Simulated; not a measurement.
# Si3N4 (P6_3/m): Hf_Si, q = +1

How does the lattice of Si3N4 (P6_3/m) respond to Hf_Si at charge +1, and which states lie at the filling edge? The model is a cell of 126 host atoms with 1 Si taken out and 1 Hf put in.

Calculated with an electronic-structure code; plane-wave PAW DFT, PBEsol; relaxation and single points of a defect supercell at fixed charge in a uniform background.

### 1. Set-up

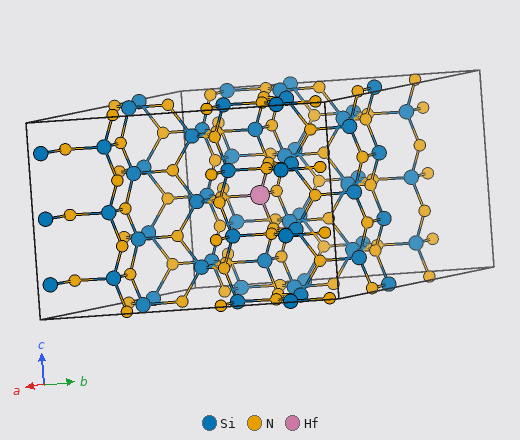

The cell as given, slightly off an axis (silicon blue, nitrogen orange, hafnium pink). Some periodic images of atoms are drawn too.

The cell holds 126 atoms: 53 Si, 72 N and 1 Hf. Cell: a = 13.206 Å, b = 13.206 Å, c = 8.731 Å, α = 90.0°, β = 90.0°, γ = 120.0°. It derives from Si3N4 (space group P6_3/m). Nearest the centre at fractional (0.353, 0.473, 0.583): Hf44 at 0.00 Å, N62 at 1.73 Å, N113 at 1.74 Å, N71 at 1.74 Å, N67 at 1.74 Å, Si86 at 2.91 Å, Si2 at 2.91 Å, Si56 at 3.00 Å. The cell carries charge +1.

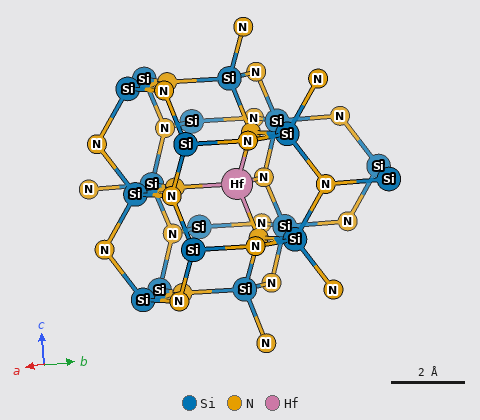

The atoms within 5 Å of the centre.

The host's dielectric constants go in as inputs: (4.29, 4.29, 4.37) for the electrons alone, (8.29, 8.29, 8.25) with the ions, from a response run on this crystal (DFPT, PBEsol) at that run's own cell.

The cell's shortest repeat is 8.7 Å.

Spin is on, and the cell's moment is fixed at 1 μB.

### 2. Relaxation, PBEsol

Each atom starts 0.05 Å or so off its site in a random direction: a symmetric start keeps its symmetry, and would miss off-centre moves and Jahn–Teller distortions. Forces are taken at one point at (¼, ¼, ¼). The cell holds 1 electron fewer than the neutral one, with a uniform background that keeps it neutral on the whole. The electron count is odd, so at least one spin is unpaired; this run locks the moment at 1 μB.

File qp1_M1.relax/input.yaml:

```yaml
crystal:
  lattice:
    - [11.43668588, 6.60297367, 0.0]
    - [-11.43668588, 6.60297367, 0.0]
    - [0.0, 0.0, 2.91025578]
  atoms:
    - { symbol: Si, position: [0.01950046, 0.80655545, 0.75] }
    - { symbol: Si, position: [0.3528338, 0.47322211, 0.75] }
    - { symbol: Si, position: [0.68616713, 0.13988878, 0.75] }
    - { symbol: Si, position: [0.21294502, 0.01950046, 0.25] }
    - { symbol: Si, position: [0.54627835, 0.68616713, 0.25] }
    - { symbol: Si, position: [0.87961168, 0.3528338, 0.25] }
    - { symbol: Si, position: [0.13988878, 0.45372165, 0.25] }
    - { symbol: Si, position: [0.47322211, 0.12038832, 0.25] }
    - { symbol: Si, position: [0.80655545, 0.78705498, 0.25] }
    - { symbol: Si, position: [0.19344455, 0.21294502, 0.75] }
    - { symbol: Si, position: [0.52677789, 0.87961168, 0.75] }
    - { symbol: Si, position: [0.86011122, 0.54627835, 0.75] }
    - { symbol: Si, position: [0.12038832, 0.6471662, 0.75] }
    - { symbol: Si, position: [0.45372165, 0.31383287, 0.75] }
    - { symbol: Si, position: [0.78705498, 0.98049954, 0.75] }
    - { symbol: Si, position: [0.31383287, 0.86011122, 0.25] }
    - { symbol: Si, position: [0.6471662, 0.52677789, 0.25] }
    - { symbol: Si, position: [0.98049954, 0.19344455, 0.25] }
    - { symbol: "N", position: [0.0, 0.66666667, 0.75] }
    - { symbol: "N", position: [0.33333333, 0.33333333, 0.75] }
    - { symbol: "N", position: [0.66666667, 0.0, 0.75] }
    - { symbol: "N", position: [0.0, 0.33333333, 0.25] }
    - { symbol: "N", position: [0.33333333, 0.0, 0.25] }
    - { symbol: "N", position: [0.66666667, 0.66666667, 0.25] }
    - { symbol: "N", position: [0.21345843, 0.45653274, 0.75] }
    - { symbol: "N", position: [0.54679176, 0.12319941, 0.75] }
    - { symbol: "N", position: [0.8801251, 0.78986608, 0.75] }
    - { symbol: "N", position: [0.09025902, 0.8801251, 0.25] }
    - { symbol: "N", position: [0.42359235, 0.54679176, 0.25] }
    - { symbol: "N", position: [0.75692569, 0.21345843, 0.25] }
    - { symbol: "N", position: [0.12319941, 0.57640765, 0.25] }
    - { symbol: "N", position: [0.45653274, 0.24307431, 0.25] }
    - { symbol: "N", position: [0.78986608, 0.90974098, 0.25] }
    - { symbol: "N", position: [0.21013392, 0.09025902, 0.75] }
    - { symbol: "N", position: [0.54346726, 0.75692569, 0.75] }
    - { symbol: "N", position: [0.87680059, 0.42359235, 0.75] }
    - { symbol: "N", position: [0.1198749, 0.21013392, 0.25] }
    - { symbol: "N", position: [0.45320824, 0.87680059, 0.25] }
    - { symbol: "N", position: [0.78654157, 0.54346726, 0.25] }
    - { symbol: "N", position: [0.24307431, 0.78654157, 0.75] }
    - { symbol: "N", position: [0.57640765, 0.45320824, 0.75] }
    - { symbol: "N", position: [0.90974098, 0.1198749, 0.75] }
  supercell: [1, 1, 3]
  defects: [{ substitution: { at: 43, symbol: Hf } }]
total_charge: 1
basis:
  ecutwfc: 420
  xc_grid: 2
hamiltonian:
  xc: pbesol
  pseudopotentials: { kind: paw, paw: { folder: soft_1 }, xc_functional: pbe }
kpoints:
  mp_grid: { grid: [1, 1, 1], shift: [0.25, 0.25, 0.25] }
magnetization:
  spin_polarized: true
  initial_magnetization: 1
  spin_locking: { lock_magnetization: hard }
scf:
  occupations: { method: fixed }
  max_iter: 60
output:
  forces: true
  charged_corrections: { epsilon: [4.29, 4.29, 4.37], static_epsilon: [8.29, 8.29, 8.25] }
relax:
  f_tol: 0.02
  max_steps: 80
  random_displacement: { amplitude: 0.05, seed: 5681 }
checkpoint:
  write: "../qp1_M1.relax.run"
  compress: false
  write_wavefunctions: true
  write_every: 100000
```

The run is started by

```console
dft run input.yaml --threads 4 --pin off --max-ram 15073MiB --backend cpu --events-out ev --progress --plain --runs-dir out
```

Numbers of over 12 decimals in the logs are rounded to 6 here.

Log:

```text
[... repeated set-up lines and file paths are left out, and long positions are rounded to six places ...]
Engine: dft, aarch64-unknown-linux-gnu
Pseudopotentials: kind: paw
Pseudopotential: Si, paw, valence charge 4, recommended cutoff 420 eV (normal), soft_1/Si.paw
Pseudopotential: N, paw, valence charge 5, recommended cutoff 420 eV (normal), soft_1/N.paw
Pseudopotential: Hf, paw, valence charge 26, recommended cutoff 420 eV (normal), soft_1/Hf.paw
Functional definition: PBEsol
  exchange = pbesol_x
  correlation = pbesol_c
Crystal: 126 atoms, lattice volume = 1318.628 Å³
Basis set: ecut = 420 eV, 25805 PW (Γ), exchange–correlation on 180×180×120 points (8 copies of the dense FFT grid, shifted against one another)
Bands: 425, of which v1, the nominal top of the filled ones, is band 299 counted from 1 (298 counted from 0)
Symmetry: 1 space group operations
k-points: 1
Non-local potential: Si, projectors of the file, l = 0: 2, l = 1: 2, l = 2: 1
Non-local potential: N, projectors of the file, l = 0: 2, l = 1: 2, l = 2: 1
Non-local potential: Hf, projectors of the file, l = 0: 3, l = 1: 2, l = 2: 2, l = 3: 3
PAW form: soft (Blöchl's): semilocal exchange-correlation on the pseudo side does not see the compensation charge
PAW frozen core: Si, regenerated for the run's functional, and the local potential with it (the file was generated under x = pbe(κ = 0.804, μ = 0.219515), c = pbe(β = 0.066725))
PAW frozen core: N, regenerated for the run's functional, and the local potential with it (the file was generated under x = pbe(κ = 0.804, μ = 0.219515), c = pbe(β = 0.066725))
PAW frozen core: Hf, regenerated for the run's functional, and the local potential with it (the file was generated under x = pbe(κ = 0.804, μ = 0.219515), c = pbe(β = 0.066725))
PAW one-centre angular grid: Si, 110 points (default); XC on 64 Gauss nodes
PAW one-centre angular grid: N, 110 points (default); XC on 64 Gauss nodes
PAW one-centre angular grid: Hf, 590 points (default); XC on 64 Gauss nodes
Initial density: superposition of atomic densities (chi_scale 0.1, normalization cell, long waves kept (reshape's long-wave potential 0.78 eV rms))
Starting moments: Σ|m| = 1 μB on 126 of 126 sites
Initial wavefunctions: pseudopotential atomic-orbital guess
Functional: x = pbesol(κ = 0.804, μ = 0.123457), c = pbesol(β = 0.046)
SCF iter   1: F=—  HF=-76065.188873 eV  |F-HF|=—  |Δ(HF+E_count)|=         —  Δρ=7.84e-2 (↑7.84e-2 ↓7.83e-2)  dr2=5.51e2  dr2_m=4.82e-2  M=1.000 μB ∫|m|=1.012 μB  β_m=0.30  ethr=3.10e-3  ⟨swp⟩=5.0  Hψ=3348  notcnv=0  defer=248
preconditioner: auto → Resta (q_TF=auto, 2.391 Å⁻¹)  ε∞=3.6  [insulator: Δε(μ)=0.055 eV  Ē_g=15.100 eV  n_scr=294 (ndim 8)  ℏωp=24.5 eV  f_vac=0.011  ε∞_Penn≈3.6]
spin=Collinear: Resta preconditioning applied to the charge; magnetization (m = ρ↑ − ρ↓) channel mixes plain (no charge-response kernel on spin).
SCF iter   2: F=—  HF=-75967.849656 eV  |F-HF|=—  |Δ(HF+E_count)|=    9.73e1  Δρ=4.07e-2 (↑4.07e-2 ↓4.04e-2)  dr2=9.40e1  dr2_m=1.70e-2  M=1.000 μB ∫|m|=1.026 μB  β_m=0.39  ethr=3.10e-3  ⟨swp⟩=4.0  Hψ=1928  notcnv=0  defer=248
SCF iter   3: F=—  HF=-75942.117522 eV  |F-HF|=—  |Δ(HF+E_count)|=    2.57e1  Δρ=1.88e-2 (↑1.82e-2 ↓1.88e-2)  dr2=1.48e1  dr2_m=4.31e-2  M=1.000 μB ∫|m|=1.072 μB  β_m=0.43  ethr=3.10e-3  ⟨swp⟩=4.0  Hψ=1212  notcnv=0  defer=249
SCF iter   4: F=—  HF=-75939.469852 eV  |F-HF|=—  |Δ(HF+E_count)|=    2.65e0  Δρ=1.04e-2 (↑1.00e-2 ↓1.04e-2)  dr2=3.35e0  dr2_m=1.37e-2  M=1.000 μB ∫|m|=1.076 μB  β_m=0.62  ethr=2.48e-3  ⟨swp⟩=3.0  Hψ=1480  notcnv=0  defer=248
SCF iter   5: F=—  HF=-75939.303818 eV  |F-HF|=—  |Δ(HF+E_count)|=   1.66e-1  Δρ=6.92e-3 (↑3.33e-3 ↓6.92e-3)  dr2=1.97e0  dr2_m=6.66e-2  M=1.000 μB ∫|m|=1.140 μB  β_m=0.53  ethr=5.61e-4  ⟨swp⟩=5.5  Hψ=1667  notcnv=0  defer=248
SCF iter   6: F=—  HF=-75939.061625 eV  |F-HF|=—  |Δ(HF+E_count)|=   2.42e-1  Δρ=2.31e-3 (↑1.22e-3 ↓2.31e-3)  dr2=2.72e-1  dr2_m=1.00e-2  M=1.000 μB ∫|m|=1.114 μB  β_m=0.59  ethr=3.30e-4  ⟨swp⟩=2.5  Hψ=1047  notcnv=0  defer=249
SCF iter   7: F=—  HF=-75939.056622 eV  |F-HF|=—  |Δ(HF+E_count)|=   5.00e-3  Δρ=2.30e-3 (↑9.60e-4 ↓2.30e-3)  dr2=2.27e-1  dr2_m=1.17e-2  M=1.000 μB ∫|m|=1.114 μB  β_m=0.60  ethr=4.56e-5  ⟨swp⟩=4.5  Hψ=1213  notcnv=0  defer=249
SCF iter   8: F=—  HF=-75939.070861 eV  |F-HF|=—  |Δ(HF+E_count)|=   1.42e-2  Δρ=2.73e-3 (↑6.83e-4 ↓2.73e-3)  dr2=2.78e-1  dr2_m=1.75e-2  M=1.000 μB ∫|m|=1.118 μB  β_m=0.46  ethr=3.81e-5  ⟨swp⟩=5.0  Hψ=1068  notcnv=0  defer=249
SCF iter   9: F=—  HF=-75939.054933 eV  |F-HF|=—  |Δ(HF+E_count)|=   1.59e-2  Δρ=1.35e-3 (↑3.22e-4 ↓1.35e-3)  dr2=6.04e-2  dr2_m=4.58e-3  M=1.000 μB ∫|m|=1.108 μB  β_m=0.57  ethr=3.81e-5  ⟨swp⟩=2.5  Hψ=740  notcnv=0  defer=249
SCF iter  10: F=—  HF=-75939.052780 eV  |F-HF|=—  |Δ(HF+E_count)|=   2.15e-3  Δρ=4.75e-4 (↑2.08e-4 ↓4.75e-4)  dr2=8.29e-3  dr2_m=6.30e-4  M=1.000 μB ∫|m|=1.104 μB  β_m=0.63  ethr=1.01e-5  ⟨swp⟩=3.0  Hψ=677  notcnv=0  defer=249
SCF iter  11: F=—  HF=-75939.053935 eV  |F-HF|=—  |Δ(HF+E_count)|=   1.15e-3  Δρ=1.67e-4 (↑1.10e-4 ↓1.67e-4)  dr2=1.30e-3  dr2_m=5.26e-5  M=1.000 μB ∫|m|=1.105 μB  β_m=0.70  ethr=1.39e-6  ⟨swp⟩=2.0  Hψ=1326  notcnv=0  defer=249
SCF iter  12: F=—  HF=-75939.054863 eV  |F-HF|=—  |Δ(HF+E_count)|=   9.29e-4  Δρ=1.34e-4 (↑6.63e-5 ↓1.34e-4)  dr2=7.01e-4  dr2_m=2.72e-5  M=1.000 μB ∫|m|=1.107 μB  β_m=0.63  ethr=2.17e-7  ⟨swp⟩=2.0  Hψ=1073  notcnv=0  defer=249
SCF iter  13: F=—  HF=-75939.055064 eV  |F-HF|=—  |Δ(HF+E_count)|=   2.01e-4  Δρ=1.06e-4 (↑2.35e-5 ↓1.06e-4)  dr2=3.52e-4  dr2_m=2.85e-5  M=1.000 μB ∫|m|=1.107 μB  β_m=0.57  ethr=1.17e-7  ⟨swp⟩=2.0  Hψ=1202  notcnv=0  defer=249
SCF iter  14: F=—  HF=-75939.055091 eV  |F-HF|=—  |Δ(HF+E_count)|=   2.71e-5  Δρ=2.47e-5 (↑1.31e-5 ↓2.47e-5)  dr2=2.16e-5  dr2_m=1.09e-6  M=1.000 μB ∫|m|=1.107 μB  β_m=0.61  ethr=5.90e-8  ⟨swp⟩=1.0  Hψ=727  notcnv=0  defer=249
SCF iter  15: F=—  HF=-75939.055107 eV  |F-HF|=—  |Δ(HF+E_count)|=   1.59e-5  Δρ=2.99e-5 (↑7.50e-6 ↓2.99e-5)  dr2=2.54e-5  dr2_m=2.51e-6  M=1.000 μB ∫|m|=1.107 μB  β_m=0.61  ethr=1.68e-9  ⟨swp⟩=3.5  Hψ=2058  notcnv=0
SCF iter  16: F=—  HF=-75939.055112 eV  |F-HF|=—  |Δ(HF+E_count)|=   4.72e-6  Δρ=1.81e-5 (↑4.16e-6 ↓1.81e-5)  dr2=1.02e-5  dr2_m=8.05e-7  M=1.000 μB ∫|m|=1.107 μB  β_m=0.53  ethr=3.62e-9  ⟨swp⟩=2.0  Hψ=948  notcnv=0  defer=249
SCF iter  17: F=—  HF=-75939.055112 eV  |F-HF|=—  |Δ(HF+E_count)|=   4.93e-7  Δρ=5.67e-6 (↑1.83e-6 ↓5.67e-6)  dr2=1.05e-6  dr2_m=7.56e-8  M=1.000 μB ∫|m|=1.107 μB  β_m=0.53  ethr=1.68e-9  ⟨swp⟩=3.0  Hψ=1616  notcnv=0
[...]
relax step   1: F+E_penalty+E_count = -75939.05511268 eV  Δ(F+E_penalty+E_count) = +0.000e0 eV  max|allowed force component| = 1.117e1 eV/Å  Δτ_max = 0.0000 Å  (18 SCF iters, dr2 threshold 1.00e-5 eV, accepted)
[... the SCF cycles and remarks between the steps are left out from here to the last step ...]
relax step   2: F+E_penalty+E_count = -75946.77439453 eV  Δ(F+E_penalty+E_count) = -7.719e0 eV  max|allowed force component| = 3.019e0 eV/Å  Δτ_max = 0.1875 Å  (12 SCF iters, dr2 threshold 1.00e-4 eV, accepted)
relax step   3: F+E_penalty+E_count = -75948.95337367 eV  Δ(F+E_penalty+E_count) = -2.179e0 eV  max|allowed force component| = 4.384e-1 eV/Å  Δτ_max = 0.1380 Å  (10 SCF iters, dr2 threshold 1.00e-4 eV, accepted)
relax step   4: F+E_penalty+E_count = -75949.01613339 eV  Δ(F+E_penalty+E_count) = -6.276e-2 eV  max|allowed force component| = 1.135e-1 eV/Å  Δτ_max = 0.0234 Å  (10 SCF iters, dr2 threshold 1.20e-5 eV, accepted)
relax step   5: F+E_penalty+E_count = -75949.01718776 eV  Δ(F+E_penalty+E_count) = -1.054e-3 eV  max|allowed force component| = 1.042e-1 eV/Å  Δτ_max = 0.0221 Å  (9 SCF iters, dr2 threshold 8.05e-7 eV, accepted)
relax step   6: F+E_penalty+E_count = -75949.01958781 eV  Δ(F+E_penalty+E_count) = -2.400e-3 eV  max|allowed force component| = 7.140e-2 eV/Å  Δτ_max = 0.0316 Å  (9 SCF iters, dr2 threshold 7.27e-7 eV, accepted)
relax step   7: F+E_penalty+E_count = -75949.02064313 eV  Δ(F+E_penalty+E_count) = -1.055e-3 eV  max|allowed force component| = 1.049e-2 eV/Å  Δτ_max = 0.0107 Å  (7 SCF iters, dr2 threshold 2.39e-6 eV, accepted)
iter 1 solved again at ethr=4.98e-11 eV; its pass at ethr=3.10e-3 eV (dr2=2.97e-7 eV) is discarded
SCF iter   1: F=—  HF=-75949.020643 eV  |F-HF|=—  |Δ(HF+E_count)|=         —  Δρ=2.33e-6 (↑2.12e-6 ↓2.33e-6)  dr2=2.97e-7  dr2_m=3.12e-9  M=1.000 μB ∫|m|=1.085 μB  β_m=0.30  ethr=4.98e-11  ⟨swp⟩=1.0  Hψ=1894  notcnv=0  defer=245
SCF iter   2: F=—  HF=-75949.020643 eV  |F-HF|=—  |Δ(HF+E_count)|=   3.77e-8  Δρ=1.67e-6 (↑1.63e-6 ↓1.67e-6)  dr2=1.56e-7  dr2_m=1.20e-9  M=1.000 μB ∫|m|=1.085 μB  β_m=0.62  ethr=4.98e-11  ⟨swp⟩=1.0  Hψ=605  notcnv=0  defer=245
SCF iter   3: F=—  HF=-75949.020643 eV  |F-HF|=—  |Δ(HF+E_count)|=   7.64e-8  Δρ=1.56e-6 (↑8.45e-7 ↓1.56e-6)  dr2=1.26e-7  dr2_m=3.67e-9  M=1.000 μB ∫|m|=1.085 μB  β_m=0.64  ethr=1.68e-11  ⟨swp⟩=3.0  Hψ=2048  notcnv=0
iter 4 did not close the SCF: its close was put off for a magnetic moment that had not settled (scf_convergence_deferred on its scf_iter line)
SCF iter   4: F=-75949.020643 eV  HF=-75949.020643 eV  |F-HF|=2.85e-8  |Δ(HF+E_count)|=   2.01e-8  Δρ=9.05e-7 (↑2.90e-7 ↓9.05e-7)  dr2=3.71e-8  dr2_m=1.59e-9  M=1.000 μB ∫|m|=1.085 μB  β_m=0.52  ethr=1.68e-11  ⟨swp⟩=1.0  Hψ=2060  notcnv=0
SCF iter   5: F=-75949.020643 eV  HF=-75949.020643 eV  |F-HF|=1.62e-9  |Δ(HF+E_count)|=   1.63e-9  Δρ=1.93e-7 (↑1.50e-7 ↓1.93e-7)  dr2=2.29e-9  dr2_m=3.37e-11  M=1.000 μB ∫|m|=1.085 μB  ethr=6.21e-12  ⟨swp⟩=1.5  Hψ=1901  notcnv=0
SCF 8 converged in 5 iterations: F = -75949.020643 eV  dr2 = 2.29e-9
relax step   8: F+E_penalty+E_count = -75949.02064321 eV  Δ(F+E_penalty+E_count) = -8.561e-8 eV  max|allowed force component| = 1.046e-2 eV/Å  Δτ_max = 0.0000 Å  (5 SCF iters, accepted)
NSCF: frozen V_eff on 1 k-points
the band table was solved once a step of the walk had ended and its energy, with any forces and stress, was formed, with the checks that follow a solve (4439 applications of the Hamiltonian). They found nothing against the state; [...]
SCF converged after 5 iterations
Magnetization: 1.0000 μB (299.0000 up, 298.0000 down)
Absolute magnetization: 1.0861 μB (∫|ρ↑−ρ↓|, with the PAW one-centre terms)
Spin contamination: 0.0003 ħ² per cell (⟨S²⟩ above its minimum at these occupations)
Per-site moments (μB) at R_I (Å): [(-8.484625981195563e-5, 0.712705), (-6.87018978796452e-5, 0.696205), (-8.961730317736436e-5, 0.711514), [... 123 left out ...]
Free energy (F): -75949.020643 eV
Harris-Foulkes:  -75949.020643 eV  (|F-HF|=1.62e-9)
Internal energy: -75949.020643 eV  (E = F + TS)
E sigma→0 (E₀):  -75949.020643 eV
Fermi energy:    8.043301 (↑ 8.040557, ↓ 8.043301) eV
--- Per-component energies (eV) ---
  E_band       = 340.311261
  E_kinetic    = 12319.222663
  E_local      = -28621.041400  (includes V_loc(G=0)·N_el)
  E_nonlocal   = 3722.463213
  E_hartree    = 11459.740385
  E_xc         = -7577.962588
  E_vxc        = -8332.078258  (∫ρ·V_xc dr)
  E_paw        = -42878.311712  (= ΣΔE_a)
  E_vpaw       = -1667.801258  (= ΣTr[D̂ρ^β])
  E_aug_tail   = 0.064831  (compensation charges beyond the density's cutoff)
  E_ewald      = -24378.142923
  E_core_change = 4.946888  (= ΣΔE_core)
  E_smearing   = -0.000000  (= −TS)
  E_closure    = 0.000000  (closes the sum)
  E_deformation_potential = 16.520236  (in the stress; not in F)
  Σ components = -75949.020643   (vs F -75949.020643, Δ=0.00e0)
--- Forces (eV/Å), atoms counted from 1 ---
  atom   1  Si    -0.00163111     0.00008632     0.00000283
  atom   2  Si    -0.00058924    -0.00190572    -0.00192779
  [... 41 atoms left out ...]
  atom  44  Hf     0.00628180     0.00597338    -0.00386809
  [... 2 atoms left out ...]
  atom  47  Si     0.00569253    -0.00377281    -0.00389310
  [... 4 atoms left out ...]
  atom  52  Si    -0.00261152     0.00521579    -0.00066032
  [... 3 atoms left out ...]
  atom  56  Si     0.00304799     0.00795475     0.00184036
  [... 5 atoms left out ...]
  atom  62  N      0.00221746    -0.00269202     0.00104958
  [... 4 atoms left out ...]
  atom  67  N     -0.00043199     0.00237506     0.00017803
  [... 3 atoms left out ...]
  atom  71  N     -0.00379781    -0.00141350     0.00556947
  [... 14 atoms left out ...]
  atom  86  Si    -0.00023367    -0.00298842     0.00356056
  [... 26 atoms left out ...]
  atom 113  N     -0.00366382     0.00134129    -0.00341428
  [... 13 atoms left out ...]
  max |Σ_I F_I| component: 5.04e-5 eV/Å
--- Charged-cell corrections in eV (Makov–Payne, q = +1.000 e, ε = [8.290, 8.290, 8.250]) ---
  F (periodic)     = -75949.020643  (uncorrected; the corrections below are reported, never added to it)
  E_corr1          = +0.218289  (monopole, q²α_M/2ε̄L, of the cell on which ε is isotropic)
  F Makov-Payne    = -75948.802354  (F + E_corr1; no measured alignment; for a localised charge, not one spread in a band: unchecked)
  no potential alignment in this run, which stands beside a crystal: run the host's input off dft write-host-input, and read the two finished runs by dft place-levels (neither reads a slab, a wire or a sheet, whose cell leaves a vacuum)
--- Band table (eV) ---
  k-point 0 ↑: bands = ["-52.1565", "-21.2022", "-21.1628", "-21.0544", [... 417 left out ...] "17.2903", "17.3084", "17.3719", "17.3880"]
  k-point 0 ↓: bands = ["-52.1568", "-21.2025", "-21.1633", "-21.0543", [... 417 left out ...] "17.2959", "17.3142", "17.3777", "17.3942"]
--- Relaxed structure (8 steps of the walk, 8 accepted, 0 SCFs on fresh bases) ---
  F+E_penalty+E_count = -75949.02064321 eV   max|allowed force component| = 1.046e-2 eV/Å
  atoms:
    - { symbol: Si, position: [0.018759, 0.805273, 0.248964] }
    - { symbol: Si, position: [0.352923, 0.475726, 0.244583] }
    [... 41 atoms left out ...]
    - { symbol: Hf, position: [0.362486, 0.474374, 0.583511] }
    [... 2 atoms left out ...]
    - { symbol: Si, position: [0.554075, 0.694385, 0.411193] }
    [... 4 atoms left out ...]
    - { symbol: Si, position: [0.186559, 0.201047, 0.583545] }
    [... 3 atoms left out ...]
    - { symbol: Si, position: [0.454745, 0.307048, 0.583533] }
    [... 5 atoms left out ...]
    - { symbol: N, position: [0.327955, 0.309937, 0.583725] }
    [... 4 atoms left out ...]
    - { symbol: N, position: [0.202762, 0.455433, 0.583667] }
    [... 3 atoms left out ...]
    - { symbol: N, position: [0.435668, 0.558110, 0.392140] }
    [... 14 atoms left out ...]
    - { symbol: Si, position: [0.352914, 0.475489, 0.922568] }
    [... 26 atoms left out ...]
    - { symbol: N, position: [0.435911, 0.557732, 0.774878] }
    [... 13 atoms left out ...]
```

The job ended after 11 min (4 threads of Arm Neoverse V1, shared host; peak memory 5.8 GiB; 43 min of CPU time).

(Part 1 of 2 ends here.)

[Logs are printed without paths, hosts, clocks, repeated set-up lines and the standing remarks that a program may print on its own settings, such as how far it seeks lower states.]

[Hosts, paths, dates, database ids (printed as entryN), source tags and the programs' standing remarks are cut or masked in the printed files.]

[A defect's name tells the site on which it was built; relaxed atoms can leave that site.]

[For some hosts the program warned that the k-mesh of the response run may be too coarse for force constants and the static dielectric constant; such warnings are not shown here.]
